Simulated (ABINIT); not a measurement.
## Run report: C, effective mass calculation (part 1 of 3)

System: C (P6₃/mmc, 4 atoms in the cell).
Method: Kohn-Sham DFT of a periodic cell, LDA, PseudoDojo NC SR LDA v0.4.1 standard, no spin polarisation (ABINIT 10.8.3).

The structure derives from an entry of the Crystallography Open Database.

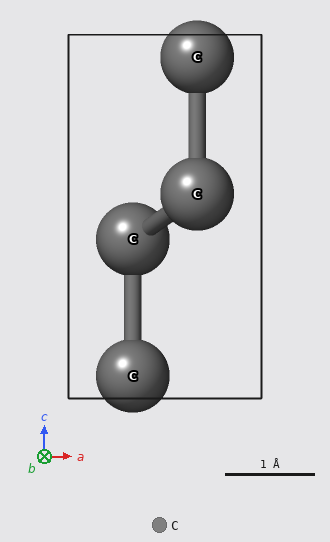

*The input geometry (ball-and-stick view of the cell of the calculation, along the b axis).*

Input
```
ndtset 3

pp_dirpath "./"
pseudos "C.upf"

acell 2.5221 2.5221 4.1186 Angstrom
rprim
     1.0000000000     0.0000000000     0.0000000000
    -0.5000000000     0.8660254038     0.0000000000
     0.0000000000     0.0000000000     1.0000000000
ntypat 1
znucl 6
natom 4
typat 1 1 1 1
xred
            2/3            1/3   0.9375000000
            1/3            2/3   0.4375000000
            2/3            1/3   0.5625000000
            1/3            2/3   0.0625000000

ecut 31.0

ixc 7

occopt 1

nstep 80
diemac 6.0

iomode 3
prteig 0
prtebands 0

kptopt1 1
ngkpt1 8 8 5
nshiftk1 1
shiftk1 0.0 0.0 0.0
nband1 8
tolvrs1 1.0e-14
prtden1 1
prtwf1 0

kptopt2 0
nkpt2 2
kpt2
  0.0 0.0 0.0
  1/3 1/3 0.0
istwfk2 2*1
nband2 14
getden2 1
kptopt3 0
nkpt3 2
kpt3
  0.0 0.0 0.0
  1/3 1/3 0.0
istwfk3 2*1
nband3 14
getden3 1

iscf2 -2
nbdbuf2 2
tolwfr2 1.0e-20
nstep2 200

iscf3 -3
getwfk3 2
rfelfd3 2
rfdir3 1 1 1
nqpt3 1
qpt3 0.0 0.0 0.0
tolwfr3 1.0e-20
nbdbuf3 2
nstep3 200
efmas3 1
efmas_bands3 7 8 9 9
efmas_calc_dirs3 1
efmas_n_dirs3 5
efmas_dirs3
  1 0 0
  0 1 0
  0 0 1
  1 1 0
  1 1 1
efmas_ntheta3 40
prtwf3 0
prtden3 0
prtpot3 0
```

Run on 1 thread of Arm Neoverse V1, 24 GiB of memory available, shared host.

Launch command:
```bash
abinit run.abi > log 2>&1
```

Output
```
.Version 10.8.3 of ABINIT
 DATASET    1 : space group P6_3/m m c (#194); Bravais hP (primitive hexag.)
================================================================================
 Values of the parameters that define the memory need for DATASET  1.
     intxc =       0    ionmov =       0      iscf =       7    lmnmax =       4
     lnmax =       4     mgfft =      40  mpssoang =       2    mqgrid =    3001
     natom =       4  nloc_mem =       1    nspden =       1   nspinor =       1
    nsppol =       1      nsym =      24    n1xccc =    2501    ntypat =       1
    occopt =       1   xclevel =       1
       mpw =        1279          nfft =       23040          nkpt =          30
================================================================================
================================================================================

 DATASET    2 : space group P6_3/m m c (#194); Bravais hP (primitive hexag.)
================================================================================
 Values of the parameters that define the memory need for DATASET  2.
     intxc =       0    ionmov =       0      iscf =      -2    lmnmax =       4
     lnmax =       4     mgfft =      40  mpssoang =       2    mqgrid =    3001
     natom =       4  nloc_mem =       1    nspden =       1   nspinor =       1
    nsppol =       1      nsym =      24    n1xccc =    2501    ntypat =       1
    occopt =       1   xclevel =       1
       mpw =        1266          nfft =       23040          nkpt =           2
================================================================================
================================================================================

 DATASET    3 : space group P6_3/m m c (#194); Bravais hP (primitive hexag.)
================================================================================
 Values of the parameters that define the memory need for DATASET  3 (RF).
     intxc =       0      iscf =      -3    lmnmax =       8     lnmax =       4
     mgfft =      40  mpssoang =       2    mqgrid =    3001     natom =       4
  nloc_mem =       1    nspden =       1   nspinor =       1    nsppol =       1
      nsym =      24    n1xccc =    2501    ntypat =       1    occopt =       1
   xclevel =       1
      nfft =       23040          nkpt =           2
================================================================================
================================================================================

--------------------------------------------------------------------------------
------------- Echo of variables that govern the present computation ------------
--------------------------------------------------------------------------------
 -outvars: echo values of preprocessed input variables --------
            acell      4.7660782622E+00  4.7660782622E+00  7.7830260222E+00 Bohr
              amu      1.20110000E+01
           diemac      6.00000000E+00
             ecut      3.10000000E+01 Hartree
           getden1          0
           getden2          1
           getden3          1
           getwfk1          0
           getwfk2          0
           getwfk3          2
             iscf1          7
             iscf2         -2
             iscf3         -3
              ixc           7
           jdtset        1    2    3
           kptopt1          1
           kptopt2          0
           kptopt3          0
         kptrlatt        8    0    0      0    8    0      0    0    5
          kptrlen1     3.81286261E+01
          kptrlen2     3.00000000E+01
          kptrlen3     3.00000000E+01
            natom           4
            nband1          8
            nband2         14
            nband3         14
           nbdbuf1          0
           nbdbuf2          2
           nbdbuf3          2
           ndtset           3
            ngfft          24      24      40
             nkpt1         30
             nkpt2          2
             nkpt3          2
             nqpt1          0
             nqpt2          0
             nqpt3          1
            nstep1         80
            nstep2        200
            nstep3        200
             nsym          24
           ntypat           1
        optdriver1          0
        optdriver2          0
        optdriver3          1
           prtden1          1
           prtden2          1
           prtden3          0
        prtebands           0
           prteig           0
            prtwf1          0
            prtwf2          1
            prtwf3          0
           rfelfd1          0
           rfelfd2          0
           rfelfd3          2
            rprim      1.0000000000E+00  0.0000000000E+00  0.0000000000E+00
                      -5.0000000000E-01  8.6602540380E-01  0.0000000000E+00
                       0.0000000000E+00  0.0000000000E+00  1.0000000000E+00
           shiftk1     0.00000000E+00  0.00000000E+00  0.00000000E+00
           shiftk2     5.00000000E-01  5.00000000E-01  5.00000000E-01
           shiftk3     5.00000000E-01  5.00000000E-01  5.00000000E-01
          spgroup         194
           tolvrs1     1.00000000E-14
           tolvrs2     0.00000000E+00
           tolvrs3     0.00000000E+00
           tolwfr1     0.00000000E+00
           tolwfr2     1.00000000E-20
           tolwfr3     1.00000000E-20
            typat      1  1  1  1
           useylm1          0
           useylm2          0
           useylm3          1
           xangst      1.2610500000E+00  7.2806755697E-01  3.8611875000E+00
                      -4.6668224840E-17  1.4561351139E+00  1.8018875000E+00
                       1.2610500000E+00  7.2806755697E-01  2.3167125000E+00
                      -4.6668224840E-17  1.4561351139E+00  2.5741250000E-01
            xcart      2.3830391311E+00  1.3758482838E+00  7.2965868958E+00
                      -8.8190163730E-17  2.7516965677E+00  3.4050738847E+00
                       2.3830391311E+00  1.3758482838E+00  4.3779521375E+00
                      -8.8190163730E-17  2.7516965677E+00  4.8643912639E-01
             xred      6.6666666667E-01  3.3333333333E-01  9.3750000000E-01
                       3.3333333333E-01  6.6666666667E-01  4.3750000000E-01
                       6.6666666667E-01  3.3333333333E-01  5.6250000000E-01
                       3.3333333333E-01  6.6666666667E-01  6.2500000000E-02
            znucl        6.00000

================================================================================

 chkinp: Checking input parameters for consistency, jdtset=   1.

 chkinp: Checking input parameters for consistency, jdtset=   2.

 chkinp: Checking input parameters for consistency, jdtset=   3.

================================================================================
== DATASET  1 ==================================================================

--- !DatasetInfo
iteration_state: {dtset: 1, }
dimensions: {natom: 4, nkpt: 30, mband: 8, nsppol: 1, nspinor: 1, nspden: 1, mpw: 1279, }
cutoff_energies: {ecut:  31.0, pawecutdg:  -1.0, }
electrons: {nelect:   1.60000000E+01, charge:   0.00000000E+00, occopt:   1.00000000E+00, tsmear:   1.00000000E-02, }
meta: {optdriver: 0, ionmov: 0, optcell: 0, iscf: 7, paral_kgb: 0, }
...

 Exchange-correlation functional for the present dataset will be:
  LDA: Perdew-Wang 92 LSD fit to Ceperley-Alder data - ixc=7
  J.P.Perdew and Y.Wang, PRB 45, 13244 (1992)

 Real(R)+Recip(G) space primitive vectors, cartesian coordinates (Bohr,Bohr^-1):
 R(1)=  4.7660783  0.0000000  0.0000000  G(1)=  0.2098161  0.1211374  0.0000000
 R(2)= -2.3830391  4.1275449  0.0000000  G(2)=  0.0000000  0.2422748  0.0000000
 R(3)=  0.0000000  0.0000000  7.7830260  G(3)=  0.0000000  0.0000000  0.1284847
 Unit cell volume ucvol=  1.5310926E+02 bohr^3
 Angles (23,13,12)=  9.00000000E+01  9.00000000E+01  1.20000000E+02 degrees

 getcut: wavevector=  0.0000  0.0000  0.0000  ngfft=  24  24  40
         ecut(hartree)=     31.000   => boxcut(ratio)=   2.00911

--- Pseudopotential description ------------------------------------------------
- pspini: atom type   1  psp file is ./C.upf
   6.00000   4.00000  180309                  znucl, zion, pspdat
12 -1012 1 -1 1234                            pspcod,pspxc,lmax,lloc,mmax
     nproj     2     2

   2.78465922E+02                                ecore*ucvol(ha*bohr**3)
--------------------------------------------------------------------------------

================================================================================

--- !BeginCycle
iteration_state: {dtset: 1, }
solver: {iscf: 7, nstep: 80, nline: 4, wfoptalg: 0, }
tolerances: {tolvrs: 1.00E-14, }
...

     iter   Etot(hartree)      deltaE(h)  residm     vres2
 ETOT  1  -24.082022564208    -2.408E+01 1.988E-01 6.420E+01
 ETOT  2  -24.117917253389    -3.589E-02 4.807E-04 4.869E-01
 ETOT  3  -24.118080931449    -1.637E-04 7.406E-05 5.904E-03
 ETOT  4  -24.118082059172    -1.128E-06 1.071E-06 1.306E-05
 ETOT  5  -24.118082067196    -8.023E-09 1.182E-07 2.267E-08
 ETOT  6  -24.118082067477    -2.818E-10 2.317E-09 2.513E-10
 ETOT  7  -24.118082067490    -1.230E-11 2.630E-10 1.310E-12
 ETOT  8  -24.118082067490    -5.009E-13 5.727E-12 1.129E-14
 ETOT  9  -24.118082067490    -1.705E-13 6.009E-13 1.168E-16

 At SCF step    9       vres2   =  1.17E-16 < tolvrs=  1.00E-14 =>converged.

 Cartesian components of stress tensor (hartree/bohr^3)
  sigma(1 1)=  8.31597555E-04  sigma(3 2)=  0.00000000E+00
  sigma(2 2)=  8.31597555E-04  sigma(3 1)=  0.00000000E+00
  sigma(3 3)= -2.57745210E-05  sigma(2 1)=  0.00000000E+00

--- !ResultsGS
iteration_state: {dtset: 1, }
comment   : Summary of ground state results
lattice_vectors:
- [  4.7660783,   0.0000000,   0.0000000, ]
- [ -2.3830391,   4.1275449,   0.0000000, ]
- [  0.0000000,   0.0000000,   7.7830260, ]
lattice_lengths: [   4.76608,    4.76608,    7.78303, ]
lattice_angles: [ 90.000,  90.000, 120.000, ] # degrees, (23, 13, 12)
lattice_volume:   1.5310926E+02
convergence: {deltae: -1.705E-13, res2:  1.168E-16, residm:  6.009E-13, diffor: null, }
etotal    :  -2.41180821E+01
entropy   :   0.00000000E+00
fermie    :   3.80011361E-01
cartesian_stress_tensor: # hartree/bohr^3
- [  8.31597555E-04,   0.00000000E+00,   0.00000000E+00, ]
- [  0.00000000E+00,   8.31597555E-04,   0.00000000E+00, ]
- [  0.00000000E+00,   0.00000000E+00,  -2.57745210E-05, ]
pressure_GPa:  -1.6058E+01
xred      :
- [  6.6667E-01,   3.3333E-01,   9.3750E-01,  C]
- [  3.3333E-01,   6.6667E-01,   4.3750E-01,  C]
- [  6.6667E-01,   3.3333E-01,   5.6250E-01,  C]
- [  3.3333E-01,   6.6667E-01,   6.2500E-02,  C]
cartesian_forces: # hartree/bohr
- [  1.97736121E-28,   1.14163003E-28,  -7.80761344E-04, ]
- [ -2.54232156E-28,  -1.63090004E-29,  -7.80761344E-04, ]
- [  3.10728190E-28,   4.89270012E-29,   7.80761344E-04, ]
- [ -2.54232156E-28,  -1.46781003E-28,   7.80761344E-04, ]
force_length_stats: {min:   7.80761344E-04, max:   7.80761344E-04, mean:   7.80761344E-04, }
...

 Integrated electronic density in atomic spheres:
 ------------------------------------------------
 Atom  Sphere_radius  Integrated_density
    1        2.00000          4.64964674
    2        2.00000          4.64964674
    3        2.00000          4.64964674
    4        2.00000          4.64964674
================================================================================

 ----iterations are completed or convergence reached----

 Mean square residual over all n,k,spin=   28.545E-16; max=  60.090E-14
 reduced coordinates (array xred) for    4 atoms
       0.666666666667      0.333333333333      0.937500000000
       0.333333333333      0.666666666667      0.437500000000
       0.666666666667      0.333333333333      0.562500000000
       0.333333333333      0.666666666667      0.062500000000
 rms dE/dt=  3.5084E-03; max dE/dt=  6.0767E-03; dE/dt below (all hartree)
    1      -0.000000000000      0.000000000000      0.006076685861
    2       0.000000000000     -0.000000000000      0.006076685861
    3      -0.000000000000      0.000000000000     -0.006076685861
    4       0.000000000000      0.000000000000     -0.006076685861

 cartesian coordinates (angstrom) at end:
    1      1.26105000000000     0.72806755697466     3.86118750000000
    2     -0.00000000000000     1.45613511394932     1.80188750000000
    3      1.26105000000000     0.72806755697466     2.31671250000000
    4     -0.00000000000000     1.45613511394932     0.25741250000000

 cartesian forces (hartree/bohr) at end:
    1      0.00000000000000     0.00000000000000    -0.00078076134440
    2     -0.00000000000000    -0.00000000000000    -0.00078076134440
    3      0.00000000000000     0.00000000000000     0.00078076134440
    4     -0.00000000000000    -0.00000000000000     0.00078076134440
 frms,max,avg= 4.5077277E-04 7.8076134E-04   0.000E+00  0.000E+00  0.000E+00 h/b

 cartesian forces (eV/Angstrom) at end:
    1      0.00000000000000     0.00000000000000    -0.04014836256167
    2     -0.00000000000000    -0.00000000000000    -0.04014836256167
    3      0.00000000000000     0.00000000000000     0.04014836256167
    4     -0.00000000000000    -0.00000000000000     0.04014836256167
 frms,max,avg= 2.3179668E-02 4.0148363E-02   0.000E+00  0.000E+00  0.000E+00 e/A
 length scales=  4.766078262152  4.766078262152  7.783026022164 bohr
              =  2.522100000000  2.522100000000  4.118600000000 angstroms
 Fermi (or HOMO) energy (hartree) =   0.38001   Average Vxc (hartree)=  -0.50388
 Eigenvalues (hartree) for nkpt=  30  k points:
 kpt#   1, nband=  8, wtk=  0.00313, kpt=  0.0000  0.0000  0.0000 (reduced coord)
  -0.41658   -0.19938   -0.12447    0.25937    0.25937    0.36346    0.38001    0.38001
 prteigrs : prtvol=0 or 1, do not print more k-points.

--- !EnergyTerms
iteration_state     : {dtset: 1, }
comment             : Components of total free energy in Hartree
kinetic             :  1.70198639120717E+01
hartree             :  1.94778266237101E+00
xc                  : -8.66451676460681E+00
Ewald energy        : -2.55367483013260E+01
psp_core            :  1.81873993081090E+00
local_psp           : -9.42436607854281E+00
non_local_psp       : -1.27883742826831E+00
total_energy        : -2.41180820674904E+01
total_energy_eV     : -6.56286446650748E+02
band_energy         :  6.59091379442710E-01
...

 Cartesian components of stress tensor (hartree/bohr^3)
  sigma(1 1)=  8.31597555E-04  sigma(3 2)=  0.00000000E+00
  sigma(2 2)=  8.31597555E-04  sigma(3 1)=  0.00000000E+00
  sigma(3 3)= -2.57745210E-05  sigma(2 1)=  0.00000000E+00

-Cartesian components of stress tensor (GPa)         [Pressure= -1.6058E+01 GPa]
- sigma(1 1)=  2.44664448E+01  sigma(3 2)=  0.00000000E+00
- sigma(2 2)=  2.44664448E+01  sigma(3 1)=  0.00000000E+00
- sigma(3 3)= -7.58312587E-01  sigma(2 1)=  0.00000000E+00

================================================================================
== DATASET  2 ==================================================================

--- !DatasetInfo
iteration_state: {dtset: 2, }
dimensions: {natom: 4, nkpt: 2, mband: 14, nsppol: 1, nspinor: 1, nspden: 1, mpw: 1266, }
cutoff_energies: {ecut:  31.0, pawecutdg:  -1.0, }
electrons: {nelect:   1.60000000E+01, charge:   0.00000000E+00, occopt:   1.00000000E+00, tsmear:   1.00000000E-02, }
meta: {optdriver: 0, ionmov: 0, optcell: 0, iscf: -2, paral_kgb: 0, }
...

 mkfilename : getden/=0, take file _DEN from output of DATASET   1.

 Exchange-correlation functional for the present dataset will be:
  LDA: Perdew-Wang 92 LSD fit to Ceperley-Alder data - ixc=7
  J.P.Perdew and Y.Wang, PRB 45, 13244 (1992)

 Real(R)+Recip(G) space primitive vectors, cartesian coordinates (Bohr,Bohr^-1):
 R(1)=  4.7660783  0.0000000  0.0000000  G(1)=  0.2098161  0.1211374  0.0000000
 R(2)= -2.3830391  4.1275449  0.0000000  G(2)=  0.0000000  0.2422748  0.0000000
 R(3)=  0.0000000  0.0000000  7.7830260  G(3)=  0.0000000  0.0000000  0.1284847
 Unit cell volume ucvol=  1.5310926E+02 bohr^3
 Angles (23,13,12)=  9.00000000E+01  9.00000000E+01  1.20000000E+02 degrees

 getcut: wavevector=  0.0000  0.0000  0.0000  ngfft=  24  24  40
         ecut(hartree)=     31.000   => boxcut(ratio)=   2.00911
--------------------------------------------------------------------------------
```
